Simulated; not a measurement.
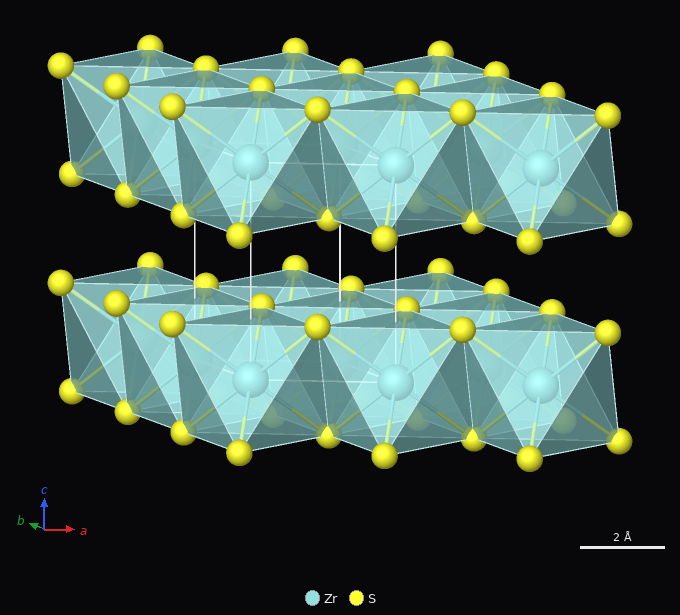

Figure 1. The structure as given in the input (polyhedral view of the cell of the calculation, repeated 2 × 2 × 1, seen slightly off an axis; polyhedra are completed across the faces of the cell).

## ZrS2: phonon calculation

The run: phonon calculation of ZrS2 (P-3m1, 3 atoms in the cell). Method and program: DFT, r2SCAN, PAW with the program's default frozen-core files, scalar-relativistic; harmonic phonons by finite displacements, no spin polarisation.

The structure derives from a Materials Project entry. It belongs to a series of runs on one base structure; here: zone-centre phonons by PAW under 15 GPa.

**Input file**
```yaml
crystal:
  lattice:
    - [3.50712415474, 0.0, 0.0]
    - [-1.75356207737, 3.03725861223, 0.0]
    - [0.0, 0.0, 5.26504259418]
  atoms:
    - { symbol: Zr, position: [0.0, 0.0, 0.0] }
    - { symbol: S, position: [0.666666666667, 0.333333333333, 0.721507582462] }
    - { symbol: S, position: [0.333333333333, 0.666666666667, 0.278492417538] }
kpoints:
  mp_grid: { grid: [8, 8, 4] }
scf:
  occupations: { method: fixed }
hamiltonian:
  xc: r2scan
  pseudopotentials: { kind: paw }
phonons:
  supercell: [1, 1, 1]
```

Launched with:
```bash
dft run input.yaml --threads 1 --pin off --max-ram 3072MiB --backend cpu --events-out ev --progress --plain --runs-dir out
```

**What the program printed**
```
Engine: dft, x86_64-unknown-linux-gnu
Pseudopotentials: kind: paw
Pseudopotential: Zr, paw, valence charge 12, recommended cutoff 500 eV (meta_gga), Zr.paw
Pseudopotential: S, paw, valence charge 6, recommended cutoff 500 eV (meta_gga), S.paw
Functional definition: r2SCAN
  parameter k0 = 0.174
  parameter k1 = 0.065
  parameter a1 = 4.9479
  exchange = r2scan_x(k0 = k0, k1 = k1, a1 = a1)
  correlation = r2scan_c
Crystal: 3 atoms, lattice volume = 56.083 Å³
Basis set: ecut = 500 eV, 1423 PW (Γ), exchange–correlation on 135×135×200 points (125 copies of the dense FFT grid, shifted against one another)
Bands: 16, of which v1, the nominal top of the filled ones, is band 12 counted from 1 (11 counted from 0)
Symmetry: 12 space group operations
k-points: 35 of 256
Non-local potential: Zr, projectors of the file, l = 0: 3, l = 1: 2, l = 2: 2, l = 3: 2
Non-local potential: S, projectors of the file, l = 0: 2, l = 1: 2, l = 2: 2
PAW form: soft (Blöchl's): semilocal exchange-correlation on the pseudo side does not see the compensation charge
PAW frozen core: Zr, regenerated for the run's functional (the file was generated under x = pbe(κ = 0.804, μ = 0.2195149727645171), c = pbe(β = 0.06672455060314922))
PAW frozen core: S, regenerated for the run's functional (the file was generated under x = pbe(κ = 0.804, μ = 0.2195149727645171), c = pbe(β = 0.06672455060314922))
PAW one-centre angular grid: Zr, 590 points (default); XC on 160 Gauss nodes
PAW one-centre angular grid: S, 302 points (default); XC on 160 Gauss nodes
Initial density: superposition of atomic densities (neutral atoms: chi_scale 0, normalization atom), corrected by the library's trained network
Initial wavefunctions: pseudopotential atomic-orbital guess
Functional: x = r2scan, c = r2scan; τ floored in thin density (d = 2e-4 eV/Å³)
SCF iter   1: F=—  HF=-6011.498374 eV  |F-HF|=—  |Δ(HF+E_count)|=         —  Δρ=9.41e-3  dr2=9.01e-2  dr2_τ=4.54e-2  ethr=1.77e-3  ⟨swp⟩=5.0  Hψ=2833  notcnv=0  defer=66
preconditioner: auto → none  [insulator: Δε(μ)=0.261 eV  Ē_g=9.036 eV  n_scr=8 (ndim 8)  ℏωp=19.8 eV  f_vac=0.000  ε∞_Penn≈5.8]
SCF iter   2: F=—  HF=-6011.548882 eV  |F-HF|=—  |Δ(HF+E_count)|=   5.05e-2  Δρ=6.93e-3  dr2=7.05e-2  dr2_τ=6.90e-3  ethr=3.75e-4  ⟨swp⟩=3.2  Hψ=1341  notcnv=0  defer=66
SCF iter   3: F=—  HF=-6011.535209 eV  |F-HF|=—  |Δ(HF+E_count)|=   1.37e-2  Δρ=3.06e-3  dr2=4.52e-3  dr2_τ=1.61e-4  ethr=2.94e-4  ⟨swp⟩=2.0  Hψ=829  notcnv=0  defer=69
SCF iter   4: F=—  HF=-6011.534827 eV  |F-HF|=—  |Δ(HF+E_count)|=   3.82e-4  Δρ=9.25e-4  dr2=2.08e-4  dr2_τ=2.32e-5  ethr=1.89e-5  ⟨swp⟩=2.0  Hψ=789  notcnv=0  defer=70
SCF iter   5: F=—  HF=-6011.534938 eV  |F-HF|=—  |Δ(HF+E_count)|=   1.12e-4  Δρ=1.44e-4  dr2=5.11e-6  dr2_τ=1.08e-6  ethr=8.68e-7  ⟨swp⟩=2.5  Hψ=980  notcnv=0  defer=61
SCF iter   6: F=—  HF=-6011.534942 eV  |F-HF|=—  |Δ(HF+E_count)|=   3.72e-6  Δρ=2.09e-5  dr2=4.55e-7  dr2_τ=6.46e-8  ethr=2.13e-8  ⟨swp⟩=2.9  Hψ=1056  notcnv=0  defer=5
SCF iter   7: F=—  HF=-6011.534940 eV  |F-HF|=—  |Δ(HF+E_count)|=   1.85e-6  Δρ=3.28e-6  dr2=2.96e-9  dr2_τ=4.69e-10  ethr=1.89e-9  ⟨swp⟩=2.5  Hψ=866  notcnv=0
SCF iter   8: F=-6011.534940 eV  HF=-6011.534940 eV  |F-HF|=2.73e-11  |Δ(HF+E_count)|=   1.46e-9  Δρ=3.86e-7  dr2=3.45e-11  dr2_τ=5.50e-12  ethr=1.00e-12  ⟨swp⟩=5.2  Hψ=3230  notcnv=0
SCF 1 converged in 8 iterations: F = -6011.534940 eV  dr2 = 3.45e-11
  greatest PAW one-centre occupation: 0.990 electrons in one spin orbital (limit 2), on the Zr atom at site 0 (counted from 0), in its partial waves of l = 1
Initial density: handed on by an earlier stage of this run
Initial wavefunctions: those handed on with the density
iter 1 solved again at ethr=1.00e-12 eV; its pass at ethr=3.10e-3 eV (dr2=3.48e-11 eV) is discarded
SCF iter   1: F=—  HF=-6011.534940 eV  |F-HF|=—  |Δ(HF+E_count)|=         —  Δρ=3.86e-7  dr2=3.45e-11  dr2_τ=5.50e-12  ethr=1.00e-12  ⟨swp⟩=1.1  Hψ=2546  notcnv=0
preconditioner: auto → none  [insulator: Δε(μ)=0.158 eV  Ē_g=8.878 eV  n_scr=8 (ndim 8)  ℏωp=19.8 eV  f_vac=0.000  ε∞_Penn≈6.0]
SCF iter   2: F=-6011.534940 eV  HF=-6011.534940 eV  |F-HF|=8.19e-12  |Δ(HF+E_count)|=  2.36e-11  Δρ=2.04e-7  dr2=9.43e-12  dr2_τ=1.15e-12  ethr=1.00e-12  ⟨swp⟩=4.0  Hψ=1670  notcnv=0
SCF 2 converged in 2 iterations: F = -6011.534940 eV  dr2 = 9.43e-12
Symmetry: 2 space group operations
k-points: 78 of 256 (time reversal used)
iter 1 solved again at ethr=5.55e-8 eV; its pass at ethr=3.10e-3 eV (dr2=1.33e-5 eV) is discarded
SCF iter   1: F=—  HF=-6011.534911 eV  |F-HF|=—  |Δ(HF+E_count)|=         —  Δρ=1.49e-4  dr2=1.19e-5  dr2_τ=1.08e-6  ethr=5.55e-8  ⟨swp⟩=3.0  Hψ=7458  notcnv=0  defer=156
SCF iter   2: F=—  HF=-6011.534910 eV  |F-HF|=—  |Δ(HF+E_count)|=   1.66e-6  Δρ=5.54e-5  dr2=9.32e-7  dr2_τ=9.59e-8  ethr=4.98e-8  ⟨swp⟩=2.0  Hψ=1736  notcnv=0  defer=78
SCF iter   3: F=—  HF=-6011.534909 eV  |F-HF|=—  |Δ(HF+E_count)|=   2.41e-7  Δρ=1.90e-5  dr2=1.12e-7  dr2_τ=1.11e-8  ethr=3.88e-9  ⟨swp⟩=2.4  Hψ=1929  notcnv=0  defer=68
SCF iter   4: F=—  HF=-6011.534909 eV  |F-HF|=—  |Δ(HF+E_count)|=   7.89e-8  Δρ=7.51e-6  dr2=6.67e-8  dr2_τ=3.82e-9  ethr=4.65e-10  ⟨swp⟩=2.0  Hψ=1881  notcnv=0  defer=68
SCF iter   5: F=—  HF=-6011.534909 eV  |F-HF|=—  |Δ(HF+E_count)|=   1.14e-8  Δρ=2.47e-6  dr2=1.73e-9  dr2_τ=1.71e-10  ethr=2.78e-10  ⟨swp⟩=2.0  Hψ=1733  notcnv=0  defer=68
SCF iter   6: F=—  HF=-6011.534909 eV  |F-HF|=—  |Δ(HF+E_count)|=   2.17e-9  Δρ=1.07e-6  dr2=1.93e-9  dr2_τ=8.21e-11  ethr=7.22e-12  ⟨swp⟩=2.0  Hψ=2105  notcnv=0  defer=68
SCF iter   7: F=—  HF=-6011.534909 eV  |F-HF|=—  |Δ(HF+E_count)|=  3.17e-10  Δρ=2.49e-7  dr2=5.25e-11  dr2_τ=4.86e-12  ethr=7.22e-12  ⟨swp⟩=2.0  Hψ=1706  notcnv=0  defer=68
SCF iter   8: F=-6011.534909 eV  HF=-6011.534909 eV  |F-HF|=9.09e-13  |Δ(HF+E_count)|=  9.09e-12  Δρ=5.91e-8  dr2=1.27e-12  dr2_τ=1.58e-13  ethr=1.00e-12  ⟨swp⟩=5.0  Hψ=5997  notcnv=0
SCF 3 converged in 8 iterations: F = -6011.534909 eV  dr2 = 1.27e-12
iter 1 solved again at ethr=3.92e-8 eV; its pass at ethr=3.10e-3 eV (dr2=9.42e-6 eV) is discarded
SCF iter   1: F=—  HF=-6011.534915 eV  |F-HF|=—  |Δ(HF+E_count)|=         —  Δρ=1.04e-4  dr2=6.50e-6  dr2_τ=4.84e-7  ethr=3.92e-8  ⟨swp⟩=2.7  Hψ=6430  notcnv=0  defer=97
preconditioner: auto → none  [insulator: Δε(μ)=0.154 eV  Ē_g=8.876 eV  n_scr=8 (ndim 8)  ℏωp=19.8 eV  f_vac=0.000  ε∞_Penn≈6.0]
SCF iter   2: F=—  HF=-6011.534914 eV  |F-HF|=—  |Δ(HF+E_count)|=   9.13e-7  Δρ=4.29e-5  dr2=1.35e-6  dr2_τ=9.21e-8  ethr=2.71e-8  ⟨swp⟩=2.0  Hψ=1731  notcnv=0  defer=78
SCF iter   3: F=—  HF=-6011.534914 eV  |F-HF|=—  |Δ(HF+E_count)|=   5.19e-7  Δρ=3.04e-5  dr2=1.37e-6  dr2_τ=7.54e-8  ethr=5.63e-9  ⟨swp⟩=2.7  Hψ=2116  notcnv=0  defer=55
SCF iter   4: F=—  HF=-6011.534914 eV  |F-HF|=—  |Δ(HF+E_count)|=   2.34e-7  Δρ=1.01e-5  dr2=2.71e-8  dr2_τ=2.28e-9  ethr=5.63e-9  ⟨swp⟩=2.0  Hψ=1675  notcnv=0  defer=54
SCF iter   5: F=—  HF=-6011.534914 eV  |F-HF|=—  |Δ(HF+E_count)|=   2.30e-8  Δρ=2.32e-6  dr2=1.90e-9  dr2_τ=1.98e-10  ethr=1.13e-10  ⟨swp⟩=2.0  Hψ=1873  notcnv=0  defer=54
SCF iter   6: F=—  HF=-6011.534914 eV  |F-HF|=—  |Δ(HF+E_count)|=   1.64e-9  Δρ=9.29e-7  dr2=6.72e-10  dr2_τ=4.57e-11  ethr=7.94e-12  ⟨swp⟩=2.0  Hψ=2084  notcnv=0  defer=54
SCF iter   7: F=—  HF=-6011.534914 eV  |F-HF|=—  |Δ(HF+E_count)|=  5.64e-11  Δρ=1.79e-7  dr2=1.19e-11  dr2_τ=2.23e-12  ethr=2.80e-12  ⟨swp⟩=2.1  Hψ=1781  notcnv=0  defer=54
SCF iter   8: F=-6011.534914 eV  HF=-6011.534914 eV  |F-HF|=2.73e-12  |Δ(HF+E_count)|=  8.19e-12  Δρ=5.10e-8  dr2=7.05e-13  dr2_τ=1.38e-13  ethr=1.00e-12  ⟨swp⟩=6.0  Hψ=5548  notcnv=0
SCF 4 converged in 8 iterations: F = -6011.534914 eV  dr2 = 7.05e-13
iter 1 solved again at ethr=3.16e-12 eV; its pass at ethr=3.10e-3 eV (dr2=7.57e-10 eV) is discarded
SCF iter   1: F=—  HF=-6011.534913 eV  |F-HF|=—  |Δ(HF+E_count)|=         —  Δρ=1.12e-6  dr2=5.57e-10  dr2_τ=2.70e-9  ethr=3.16e-12  ⟨swp⟩=3.2  Hψ=6805  notcnv=0  defer=78
preconditioner: auto → none  [insulator: Δε(μ)=0.160 eV  Ē_g=8.880 eV  n_scr=8 (ndim 8)  ℏωp=19.8 eV  f_vac=0.000  ε∞_Penn≈6.0]
SCF iter   2: F=—  HF=-6011.534913 eV  |F-HF|=—  |Δ(HF+E_count)|=  5.76e-10  Δρ=5.65e-7  dr2=2.32e-10  dr2_τ=1.74e-11  ethr=2.32e-12  ⟨swp⟩=2.0  Hψ=1871  notcnv=0  defer=78
SCF iter   3: F=—  HF=-6011.534913 eV  |F-HF|=—  |Δ(HF+E_count)|=  1.09e-11  Δρ=3.62e-7  dr2=1.03e-10  dr2_τ=7.84e-12  ethr=1.00e-12  ⟨swp⟩=2.0  Hψ=1716  notcnv=0  defer=78
SCF iter   4: F=-6011.534913 eV  HF=-6011.534913 eV  |F-HF|=4.55e-12  |Δ(HF+E_count)|=  2.73e-12  Δρ=1.35e-7  dr2=5.38e-12  dr2_τ=5.16e-13  ethr=1.00e-12  ⟨swp⟩=5.0  Hψ=6146  notcnv=0
SCF 5 converged in 4 iterations: F = -6011.534913 eV  dr2 = 5.38e-12
SCF converged after 2 iterations
Free energy (F): -6011.534940 eV
Harris-Foulkes:  -6011.534940 eV  (|F-HF|=8.19e-12)
Internal energy: -6011.534940 eV  (E = F + TS)
E sigma→0 (E₀):  -6011.534940 eV
Fermi energy:    10.473500 eV
--- Per-component energies (eV) ---
  E_band       = -115.753699
  E_kinetic    = 553.929560
  E_local      = -1013.432866  (includes V_loc(G=0)·N_el)
  E_nonlocal   = 134.346603
  E_hartree    = 341.876804
  E_xc         = -343.281677
  E_vxc        = -405.202662  (∫ρ·V_xc dr)
  E_paw        = -4189.467074  (= ΣΔE_a)
  E_vpaw       = -90.239885  (= ΣTr[D̂ρ^β])
  E_aug_tail   = 0.000012  (compensation charges beyond the density's cutoff)
  E_vtau       = 21.091936  (kinetic-family band-sum trace: ∫τ·v_τ [+ j·A + Jᵃ·Aᵃ] dr)
  E_ewald      = -1495.122028
  E_core_change = -0.384275  (= ΣΔE_core)
  E_smearing   = -0.000000  (= −TS)
  E_closure    = 0.000000  (closes the sum)
  Σ components = -6011.534940   (vs F -6011.534940, Δ=0.00e0)
--- Forces (eV/Å), atoms counted from 1 ---
  atom   1  Zr     0.00000000    -0.00000000     0.00000000
  atom   2  S      0.00000000    -0.00000000    -0.00016099
  atom   3  S     -0.00000000     0.00000000     0.00016099
  max |Σ_I F_I| component: 4.21e-30 eV/Å
--- Band table (eV; the first three rows and the last of 35) ---
  k-point 0: bands = ["-40.5391", "-18.0026", "-17.7554", "-17.7554", "-4.4181", "-1.9141", "4.1682", "6.6442", "6.6442", "9.7956", "9.7956", "10.4735", "11.7285", "11.7285", "12.3123", "14.6652"]
  k-point 1: bands = ["-40.5391", "-18.0053", "-17.7553", "-17.7553", "-4.1390", "-2.4197", "4.9706", "6.7234", "6.7234", "9.0572", "9.5168", "9.5168", "11.6609", "11.6609", "12.7489", "15.2375"]
  k-point 2: bands = ["-40.5390", "-18.0078", "-17.7552", "-17.7552", "-3.4414", "-3.3135", "6.5913", "6.8129", "6.8129", "7.1075", "9.2563", "9.2563", "11.5886", "11.5886", "12.8921", "15.9127"]
  k-point 34: bands = ["-40.4970", "-18.1152", "-17.9927", "-17.8828", "-2.7375", "-2.3157", "5.1563", "5.4321", "6.7116", "6.9071", "7.7712", "8.1522", "12.1187", "13.2949", "13.3866", "15.8824"]
--- Phonons: 3 displaced members + reference (amplitude 0.0025 Å, Σ member SCF iterations 20) ---
  symmetry images taken by strict's conditions (phonons.symmetry_images: auto; settled by no image being taken that strict refuses)
  ASR residual: 7.191e-4 → 0.000e0 eV/Å²; symmetrization residual: 1.452e-4 eV/Å²
  largest component of a force at the reference: 1.6e-4 eV/Å
  ASR residual per site (eV/Å²): 5.31e-4 7.19e-4 7.19e-4
  Γ frequencies (cm⁻¹): 0.00 0.00 0.00 200.03 200.03 283.12 283.12 367.36 384.37
  density of states and harmonic sums: on the 20×20×12 q-mesh, interpolated from the force constants of a 1×1×1 supercell (no non-analytic term)
  largest difference from the sums on the solved wave vectors: F 4.65e-1 eV, S 7.23e-4 and C_V 2.58e-4 eV/K
  zero-point energy: 0.125590 eV/cell   skipped modes (ω ≤ 0): 3   left out of the sums: 6.94e-5 of the cell's modes: C_V's classical limit lies that fraction below 3 k_B per atom; for a crystal, a wire or a layer, F and S can be off by more, and a phonons.interpolated_qmesh denser along its periods is the remedy for the sampling
```

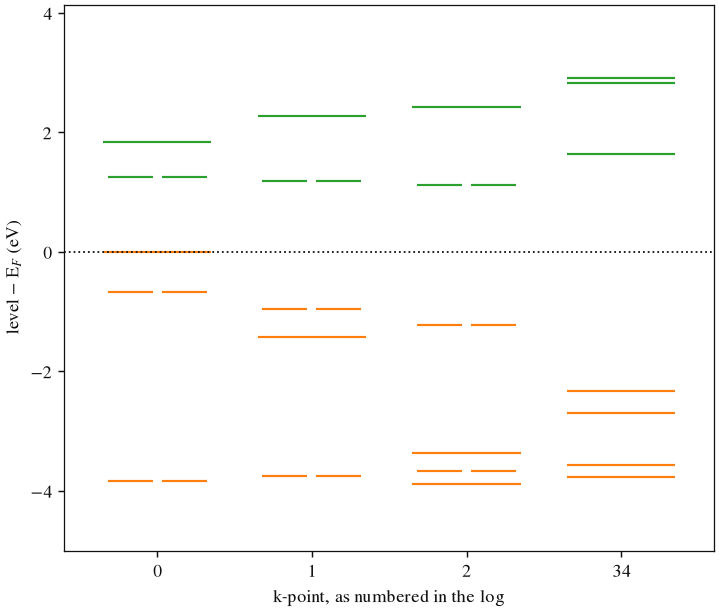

Figure 2. Kohn–Sham levels near the Fermi level (dotted) at the few k-points that the log prints; levels within 0.02 eV of each other stand side by side. Among these points the highest filled and lowest empty levels are 1.12 eV apart; the gap on the full mesh, 0.16 eV, has an edge at a point that isn't printed.

**Results in brief**

```tsv
quantity	value
outcome	converged
space group (tolerance 0.01 Å)	P-3m1 (164)
electrons treated	24
free energy	−6011.5349 eV
Fermi energy	10.473 eV
gap on the k-point mesh	0.16 eV
largest force (length of the vector)	under 0.001 eV/Å
hardware	1 thread of Intel Xeon (Granite Rapids), 96 GiB of memory available, shared host
wall time	27 s
peak memory	0.7 GiB
```
